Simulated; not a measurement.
# Run report: GaAs, single-point calculation

The run: single-point calculation of GaAs (F-43m, 2 atoms in the cell). Method and program: DFT PBE, scalar-relativistic, plane waves, PAW, no spin polarisation.

The structure derives from a Materials Project entry. Figures and captions count atoms from 1; the log counts them from 0 in places.

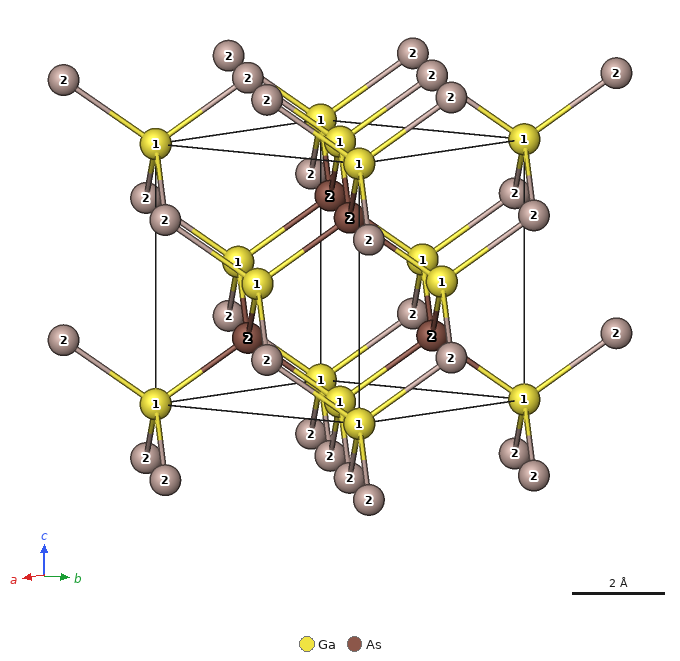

**Figure 1.** The input geometry (ball-and-stick view of the cell 4 times as large as that of the calculation, set on its symmetry axes, seen at an oblique angle; neighbours outside the cell are drawn fainter; atoms are numbered from 1 in the order of the input).

**Input**
```yaml
crystal:
  lattice:
    - [0.0, 2.8750910496, 2.8750910496]
    - [2.8750910496, 0.0, 2.8750910496]
    - [2.8750910496, 2.8750910496, 0.0]
  atoms:
    - { symbol: Ga, position: [0.0, 0.0, 0.0] }
    - { symbol: As, position: [0.25, 0.25, 0.25] }
basis:
  ecutwfc: 420
kpoints:
  mp_grid: { grid: [6, 6, 6] }
hamiltonian:
  xc: pbe
scf:
  occupations: { method: gaussian, width: 0.1 }
output:
  forces: true
  stress: true
  eigenvalues: true
```

Run on 8 threads of Arm Neoverse V1, 24 GiB of memory available, shared host.

Run as:
```bash
dft run input.yaml --threads 8 --pin off --max-ram 16384MiB --backend cpu --events-out ev --progress --plain --runs-dir out
```

**Log**
```
Engine: dft, aarch64-unknown-linux-gnu
Pseudopotentials: kind: paw
Pseudopotential: Ga, paw, valence charge 13, recommended cutoff 420 eV (normal), Ga.paw
Pseudopotential: As, paw, valence charge 15, recommended cutoff 420 eV (normal), As.paw
Functional definition: PBE
  parameter kappa = 0.804
  parameter beta = 0.06672455060314922
  exchange = pbe_x(kappa = kappa, mu = beta*pi^2/3)
  correlation = pbe_c(beta = beta)
Crystal: 2 atoms, lattice volume = 47.532 Å³
Basis set: ecut = 420 eV, 941 PW (Γ), exchange–correlation on 60×60×60 points (8 copies of the dense FFT grid, shifted against one another)
Bands: 18, of which v1, the nominal top of the filled ones, is band 14 counted from 1 (13 counted from 0)
Symmetry: 24 space group operations
Space group: F-43m (ITA 216), of the structure as read, at distance tolerance 3.6e-5 Å
k-points: 16 of 216 (time reversal used)
Non-local potential: Ga, projectors of the file, l = 0: 2, l = 1: 2, l = 2: 3, l = 3: 1
Non-local potential: As, projectors of the file, l = 0: 2, l = 1: 2, l = 2: 3, l = 3: 1
PAW form: soft (Blöchl's): semilocal exchange-correlation on the pseudo side does not see the compensation charge
PAW one-centre angular grid: Ga, 590 points (default); XC on 64 Gauss nodes
PAW one-centre angular grid: As, 590 points (default); XC on 64 Gauss nodes
Initial density: superposition of atomic densities (neutral atoms: chi_scale 0, normalization atom), corrected by the library's trained network
Initial wavefunctions: pseudopotential atomic-orbital guess
Functional: x = pbe(κ = 0.804, μ = 0.2195149727645171), c = pbe(β = 0.06672455060314922)
SCF iter   1: F=—  HF=-8639.836334 eV  |F-HF|=—  |Δ(HF+E_count)|=         —  Δρ=1.54e-3  dr2=1.84e-3  ethr=1.77e-3  ⟨swp⟩=5.6  Hψ=1345  notcnv=0
preconditioner: auto → none  [insulator: Δε(μ)=0.132 eV  Ē_g=15.249 eV  σ=0.100 eV  W_gap=0.62  n_scr=14 (ndim 8)  ℏωp=22.9 eV  f_vac=0.105  D(μ)=0.11/eV (n_scr^D=0)  ε∞_Penn≈3.2]
SCF iter   2: F=—  HF=-8639.835510 eV  |F-HF|=—  |Δ(HF+E_count)|=   8.24e-4  Δρ=7.18e-4  dr2=2.69e-4  ethr=6.59e-6  ⟨swp⟩=2.0  Hψ=561  notcnv=0
SCF iter   3: F=—  HF=-8639.835443 eV  |F-HF|=—  |Δ(HF+E_count)|=   6.72e-5  Δρ=2.40e-4  dr2=3.47e-5  ethr=9.60e-7  ⟨swp⟩=2.0  Hψ=433  notcnv=0
SCF iter   4: F=—  HF=-8639.835461 eV  |F-HF|=—  |Δ(HF+E_count)|=   1.86e-5  Δρ=1.22e-4  dr2=1.02e-5  ethr=1.24e-7  ⟨swp⟩=2.9  Hψ=446  notcnv=0
SCF iter   5: F=—  HF=-8639.835468 eV  |F-HF|=—  |Δ(HF+E_count)|=   6.64e-6  Δρ=3.82e-5  dr2=7.28e-7  ethr=3.64e-8  ⟨swp⟩=2.0  Hψ=353  notcnv=0
SCF iter   6: F=-8639.835468 eV  HF=-8639.835468 eV  |F-HF|=1.18e-9  |Δ(HF+E_count)|=   5.28e-7  Δρ=4.93e-6  dr2=1.91e-8  ethr=3.57e-10  ⟨swp⟩=3.1  Hψ=1232  notcnv=0
SCF 1 converged in 6 iterations: F = -8639.835468 eV  dr2 = 1.91e-8
  greatest PAW one-centre occupation: 0.999 electrons in one spin orbital (limit 2), on the As atom at site 1 (counted from 0), in its partial waves of l = 2
SCF converged after 6 iterations
Free energy (F): -8639.835468 eV
Harris-Foulkes:  -8639.835468 eV  (|F-HF|=1.18e-9)
Internal energy: -8639.834938 eV  (E = F + TS)
E sigma→0 (E₀):  -8639.835203 eV
Entropy (-TS):   -0.000530 eV (-0.265 meV/atom)
Fermi energy:    7.614365 eV
--- Per-component energies (eV) ---
  E_band       = -327.960276
  E_kinetic    = 218.189595
  E_local      = -3989.321678  (includes V_loc(G=0)·N_el)
  E_nonlocal   = -245.671672
  E_hartree    = 2002.765162
  E_xc         = -147.773402
  E_vxc        = -136.557685  (∫ρ·V_xc dr)
  E_paw        = -3824.576909  (= ΣΔE_a)
  E_vpaw       = -180.131793  (= ΣTr[D̂ρ^β])
  E_aug_tail   = -0.000105  (compensation charges beyond the density's cutoff)
  E_ewald      = -2653.445930
  E_smearing   = -0.000530  (= −TS)
  E_closure    = -0.000000  (closes the sum)
  Σ components = -8639.835468   (vs F -8639.835468, Δ=0.00e0)
--- Forces (eV/Å), atoms counted from 1 ---
  atom   1  Ga     0.00000000     0.00000000     0.00000000
  atom   2  As    -0.00000000     0.00000000     0.00000000
  max |Σ_I F_I| component: 2.04e-16 eV/Å
--- Stress (GPa, compression-positive) ---
       -0.142413       0.000000      -0.000000
        0.000000      -0.142413       0.000000
       -0.000000       0.000000      -0.142413
  P = ⅓ Tr σ = -0.1424 GPa (-1.424 kbar)
--- Band table (eV; the first three rows and the last of 16) ---
  k-point 0: bands = ["-27.5543", "-27.5543", "-27.5543", "-27.5464", "-27.5464", "-7.1924", "-7.1924", "-7.1924", "-7.1255", "-7.1255", "-4.8563", "7.5190", "7.5190", "7.5190", "7.6586", "11.2368", "11.2368", "11.2368"]
  k-point 1: bands = ["-27.5543", "-27.5542", "-27.5542", "-27.5463", "-27.5463", "-7.2103", "-7.1874", "-7.1874", "-7.1256", "-7.1256", "-4.5594", "4.8162", "7.1671", "7.1671", "8.9438", "11.7515", "11.7515", "12.0484"]
  k-point 2: bands = ["-27.5542", "-27.5538", "-27.5538", "-27.5462", "-27.5462", "-7.2426", "-7.1791", "-7.1791", "-7.1241", "-7.1241", "-3.7983", "2.3133", "6.6551", "6.6551", "8.5885", "12.1766", "12.1766", "14.5127"]
  k-point 15: bands = ["-27.5545", "-27.5534", "-27.5529", "-27.5465", "-27.5458", "-7.2780", "-7.1621", "-7.1544", "-7.1376", "-7.1197", "-2.5360", "1.0537", "4.3954", "4.5387", "10.7945", "10.8768", "14.4292", "14.7508"]
```

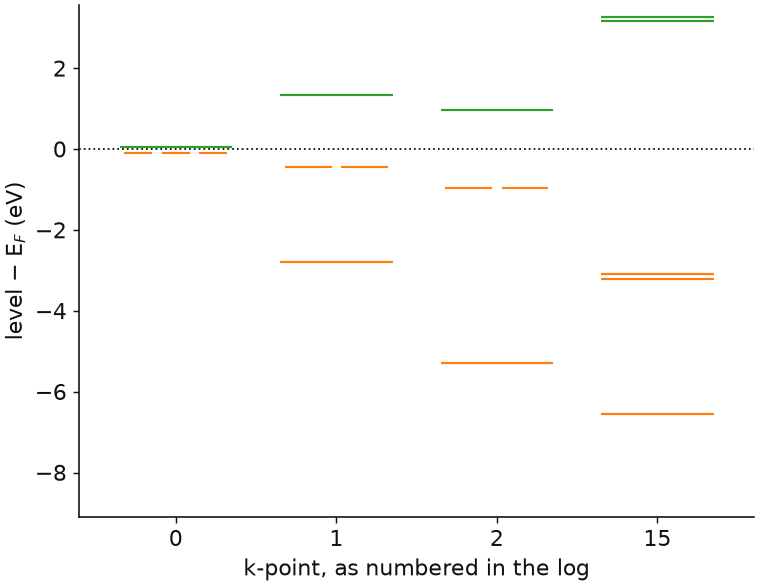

**Figure 2.** Kohn–Sham levels near the Fermi level (dotted) at the few k-points that the log prints; levels within 0.02 eV of each other stand side by side. Among these points the highest filled and lowest empty levels are 0.14 eV apart, which is the gap on the mesh.

**Key numbers**

```tsv
quantity	value
outcome	converged
space group (tolerance 0.01 Å)	F-43m (216)
electrons treated	28
free energy	−8639.8355 eV
Fermi energy	7.614 eV
gap on the k-point mesh	0.14 eV
pressure	−0.14 GPa
largest force (length of the vector)	under 0.001 eV/Å
wall time	0.9 s (CPU time 2.2 s)
peak memory	0.36 GiB
```
